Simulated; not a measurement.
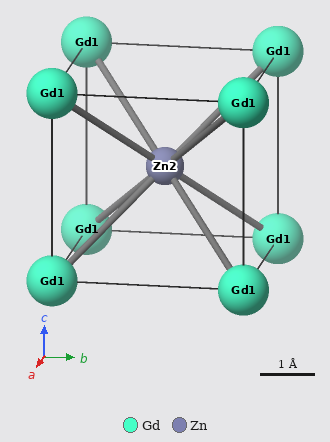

The structure (ball-and-stick view of the cell of the calculation, seen slightly off an axis; atoms are numbered from 1 in the order of the input). Near neighbours in the crystal (not all of them lie inside the picture): Gd has 8 Zn at 3.12 Å; Zn has 8 Gd at 3.12 Å.

# Run report: GdZn, field-gradient calculation

GdZn (Pm-3m, 2 atoms in the cell), computed with DFT PBE, scalar-relativistic, plane waves, PAW, spin-polarised.

The structure derives from an entry of the Crystallography Open Database. Figures and captions count atoms from 1; the log counts them from 0 in places.

Input
```yaml
crystal:
  lattice:
    - [3.6070548101, 0.0, 0.0]
    - [0.0, 3.6070548101, 0.0]
    - [0.0, 0.0, 3.6070548101]
  atoms:
    - { symbol: Gd, position: [0.0, 0.0, 0.0], spin: 7.84 }
    - { symbol: Zn, position: [0.5, 0.5, 0.5] }
basis:
  ecutwfc: 420
  ecutrho_ratio: 4
kpoints:
  mp_grid: { grid: [12, 12, 12] }
hamiltonian:
  xc: pbe
scf:
  occupations: { method: gaussian, width: 0.05 }
  lower_state_search: "off"
output:
  forces: true
  stress: true
  eigenvalues: true
  populations: true
  efg:
    contact_densities: true
    quadrupole_moments_barn: { Gd: 1.27, Zn: 0.122 }
magnetization:
  spin_polarized: true
checkpoint:
  read: start.run
  write: ck
  compress: false
  write_wavefunctions: false
  write_every: 100000
```

Command:
```bash
dft run input.yaml --threads 1 --pin off --max-ram 2560MiB --backend cpu --events-out ev --progress --plain --runs-dir out
```

Log
```
Gd: projections on atomic orbitals take those of the free atom [Kr 4d10] 4f7 5s2 5p6 5d1 6s2, of charge +0.00 (hamiltonian.pseudopotentials.projection_atoms); the dataset's partial waves leave at most 2.5e-4 of an orbital's norm unspanned inside its sphere
Gd: output.efg is read without spin–orbit coupling, which moves field gradients at and beside such atoms by some per cent and up to a factor of two; PAW files take it under magnetization.noncollinear and magnetization.spin_orbit
Engine: dft, x86_64-unknown-linux-gnu
Pseudopotentials: kind: paw
Pseudopotential: Gd, paw, valence charge 18, recommended cutoff 420 eV (normal), Gd.paw
Pseudopotential: Zn, paw, valence charge 12, recommended cutoff 420 eV (normal), Zn.paw
Functional definition: PBE
  parameter kappa = 0.804
  parameter beta = 0.06672455060314922
  exchange = pbe_x(kappa = kappa, mu = beta*pi^2/3)
  correlation = pbe_c(beta = beta)
Crystal: 2 atoms, lattice volume = 46.931 Å³
Basis set: ecut = 420 eV, 925 PW (Γ), exchange–correlation on 50×50×50 points (8 copies of the dense FFT grid, shifted against one another)
Bands: 23, of which v1, the nominal top of the filled ones, is band 15 counted from 1 (14 counted from 0)
Symmetry: 48 space group operations
Space group: Pm-3m (ITA 221), of the structure as read, at distance tolerance 3.6e-5 Å
Magnetic group: BNS 221.92 (UNI 1594), of the structure as read, at distance tolerance 3.6e-5 Å
k-points: 84 of 1728
Non-local potential: Gd, projectors of the file, l = 0: 3, l = 1: 2, l = 2: 2, l = 3: 3
Non-local potential: Zn, projectors of the file, l = 0: 2, l = 1: 2, l = 2: 3, l = 3: 1
PAW form: soft (Blöchl's): semilocal exchange-correlation on the pseudo side does not see the compensation charge
PAW one-centre angular grid: Gd, 590 points (default); XC on 64 Gauss nodes
PAW one-centre angular grid: Zn, 590 points (default); XC on 64 Gauss nodes
Initial density: read from a saved state, or passed on in memory by an earlier SCF of this step, an earlier step, the calling program or the single point that the run made first
Stability of the state it starts from, as read at its close in the collinear treatment: not read negative (Ritz values of 1 − χ₀K, real part plus size of imaginary part, from 0.58 to 0.66, by its mixing steps under the symmetry group of the SCF that read it); its run was given moments
Starting moments: Σ|m| = 7.84 μB on 1 of 2 sites; this step starts from the density that it was given
Initial wavefunctions: pseudopotential atomic-orbital guess
Functional: x = pbe(κ = 0.804, μ = 0.2195149727645171), c = pbe(β = 0.06672455060314922)
iter 1 solved again at ethr=9.21e-9 eV; its pass at ethr=3.10e-3 eV (dr2=2.76e-6 eV) is discarded
SCF iter   1: F=—  HF=-12651.968829 eV  |F-HF|=—  |Δ(HF+E_count)|=         —  Δρ=2.14e-6 (↑1.26e-6 ↓2.14e-6)  dr2=1.82e-9  dr2_m=8.16e-10  M=7.451 μB ∫|m|=7.464 μB  β_m=0.30  ethr=9.21e-9  ⟨swp⟩=4.0  Hψ=30394  notcnv=0
preconditioner: auto → Kerker (q_TF=auto, 2.532 Å⁻¹)  [metal: Δε(μ)=0.007 eV  Ē_g=10.622 eV  σ=0.050 eV  W_gap=0.07  n_scr=18 (ndim 8)  ℏωp=28.7 eV  f_vac=0.000  D(μ)=2.42/eV (n_scr^D=26)]
spin=Collinear: Kerker preconditioning applied to the charge; magnetization (m = ρ↑ − ρ↓) channel mixes plain (no charge-response kernel on spin).
SCF iter   2: F=-12651.968829 eV  HF=-12651.968829 eV  |F-HF|=2.51e-10  |Δ(HF+E_count)|=   6.70e-8  Δρ=1.09e-6 (↑1.08e-6 ↓1.09e-6)  dr2=7.83e-10  dr2_m=2.53e-10  M=7.451 μB ∫|m|=7.464 μB  ethr=6.06e-12  ⟨swp⟩=6.2  Hψ=14400  notcnv=0
SCF 1 converged in 2 iterations: F = -12651.968829 eV  dr2 = 7.83e-10
  greatest PAW one-centre occupation: 0.999 electrons in one spin orbital (limit 2), on the Gd atom at site 0 (counted from 0), in its partial waves of l = 0
SCF converged after 2 iterations
Magnetization: 7.4508 μB (18.7254 up, 11.2746 down)
Absolute magnetization: 7.4646 μB (∫|ρ↑−ρ↓|, with the PAW one-centre terms)
Spin contamination: 0.0216 ħ² per cell (⟨S²⟩ above its minimum at these occupations)
Per-site moments (μB) at R_I (Å): [(7.127204144660171, 1.2885679530856498), (0.0252782703004857, 1.2885679530856498)]
Free energy (F): -12651.968829 eV
Harris-Foulkes:  -12651.968829 eV  (|F-HF|=2.51e-10)
Internal energy: -12651.965809 eV  (E = F + TS)
E sigma→0 (E₀):  -12651.967319 eV
Entropy (-TS):   -0.003020 eV (-1.510 meV/atom)
Fermi energy:    12.044900 eV
--- Per-component energies (eV) ---
  E_band       = 33.834789
  E_kinetic    = 533.676653
  E_local      = -3597.082871  (includes V_loc(G=0)·N_el)
  E_nonlocal   = 898.689807
  E_hartree    = 1498.700194
  E_xc         = -371.114819
  E_vxc        = -305.620011  (∫ρ·V_xc dr)
  E_paw        = -8272.882862  (= ΣΔE_a)
  E_vpaw       = -493.228103  (= ΣTr[D̂ρ^β])
  E_aug_tail   = -0.000353  (compensation charges beyond the density's cutoff)
  E_ewald      = -3341.951558
  E_smearing   = -0.003020  (= −TS)
  E_closure    = -0.000000  (closes the sum)
  Σ components = -12651.968829   (vs F -12651.968829, Δ=0.00e0)
--- Forces (eV/Å), atoms counted from 1 ---
  atom   1  Gd     0.00000000     0.00000000     0.00000000
  atom   2  Zn     0.00000000     0.00000000     0.00000000
  max |Σ_I F_I| component: 3.48e-29 eV/Å
--- Stress (GPa, compression-positive) ---
       -0.000155       0.000000       0.000000
        0.000000      -0.000155       0.000000
        0.000000       0.000000      -0.000155
  P = ⅓ Tr σ = -0.0002 GPa (-0.002 kbar)
--- PAW observables at the nuclei: V_zz in 10²¹ V/m², potentials from the cell's mean, atoms counted from 1 ---
  atom   1  Gd V_zz =    -0.000000   η = 0.0000   by run symmetry: forbidden   C_q = -0.0000 MHz
            electrostatic potential = -11776.697203 V   contact ρ = 3982680.961320 e/Å³   contact ρ_s (e/Å³): all electrons +7.267610, valence +78.387086
  atom   2  Zn V_zz =    +0.000000   η = 0.0000   by run symmetry: forbidden   C_q = +0.0000 MHz
            electrostatic potential = -3947.413763 V   contact ρ = 166630.565577 e/Å³   contact ρ_s (e/Å³): all electrons -3.024513, valence -2.997339
--- Band table (eV; the first three rows and the last of 168) ---
  k-point 0 ↑: bands = ["-33.0540", "-10.3218", "-10.3218", "-10.3218", "4.9949", "4.9970", "4.9970", "5.1962", "5.1962", "5.1962", "7.4925", "7.4925", "7.4925", "7.4936", "7.4936", "7.4936", "7.5321", "11.5733", "11.5733", "16.3242", "16.3242", "16.3242", "16.8939"]
  k-point 1 ↑: bands = ["-33.0526", "-10.3501", "-10.3195", "-10.3195", "5.0008", "5.0100", "5.1030", "5.1940", "5.1940", "5.1967", "7.4864", "7.4930", "7.4945", "7.4945", "7.4967", "7.4967", "7.5326", "11.5866", "11.5985", "15.6570", "15.6570", "16.3335", "16.4816"]
  k-point 2 ↑: bands = ["-33.0487", "-10.4265", "-10.3131", "-10.3131", "5.0110", "5.0450", "5.1880", "5.1880", "5.1980", "5.4184", "7.4710", "7.4913", "7.4983", "7.4983", "7.5069", "7.5069", "7.5340", "11.5116", "11.6696", "14.8633", "14.8633", "15.8675", "16.3591"]
  k-point 83 ↓: bands = ["-29.8401", "-8.3059", "-8.3059", "-8.3059", "5.1422", "5.1422", "5.1422", "5.3384", "5.3384", "10.4076", "10.4076", "10.4076", "10.9210", "12.6977", "12.6977", "12.6977", "12.7753", "12.7753", "12.7753", "13.4058", "18.5608", "18.5608", "18.5608"]
--- Löwdin populations: 2 sites ---
  site symbol       q [e]    m [muB]
     0     Gd     18.6180     7.4438
     1     Zn     11.0293    -0.0273
  spilling = 0.011757 (of n_electrons = 30.000000)
```

File populations.tsv
```
# site	symbol	l	j	q_up	q_dn
# orbitals = lowdin
# n_electrons = 30.000000
# spilling = 0.011757
# projection_atom_Gd: [Kr 4d10] 4f7 5s2 5p6 5d1 6s2
0	Gd	0_5S	-	0.986438	0.987808
0	Gd	0_6S	-	0.450912	0.437860
0	Gd	1_5P	-	2.992238	2.983178
0	Gd	2_5D	-	1.606549	1.049083
0	Gd	3_4F	-	6.994760	0.129155
1	Zn	0_4S	-	0.527178	0.559569
1	Zn	2_3D	-	4.973837	4.968737
```

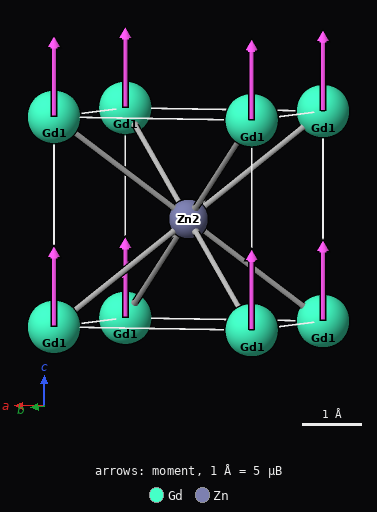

Magnetic moments of the sites as pink arrows (ball-and-stick view of the cell of the calculation, seen at an oblique angle; atoms are numbered from 1 in the order of the input); small moments hardly show. The run is collinear, so the axis drawn is arbitrary. Site moments: Gd1 (7.13 μB). They are counted near the atoms and needn't add up to the moment of the cell.

Results in brief

| quantity | value |
| --- | --- |
| outcome | converged |
| space group (tolerance 0.01 Å) | Pm-3m (221) |
| electrons treated | 30 |
| free energy | −12651.9688 eV |
| Fermi energy | 12.045 eV |
| gap on the k-point mesh | none (metallic) |
| net moment of the cell | 7.45 μB |
| integrated absolute moment | 7.46 μB |
| pressure | 0.00 GPa |
| field gradient V_zz (10²¹ V/m²) | zero at all sites |
| largest force (length of the vector) | under 0.001 eV/Å |
| hardware | 1 thread of Intel Xeon @ 2.50GHz (Skylake/Cascade Lake), 189 GiB of memory available, shared host |
| wall time | 25 s |
| peak memory | 0.52 GiB |

Remarks

Warnings of the run: the field gradients leave out spin–orbit coupling.
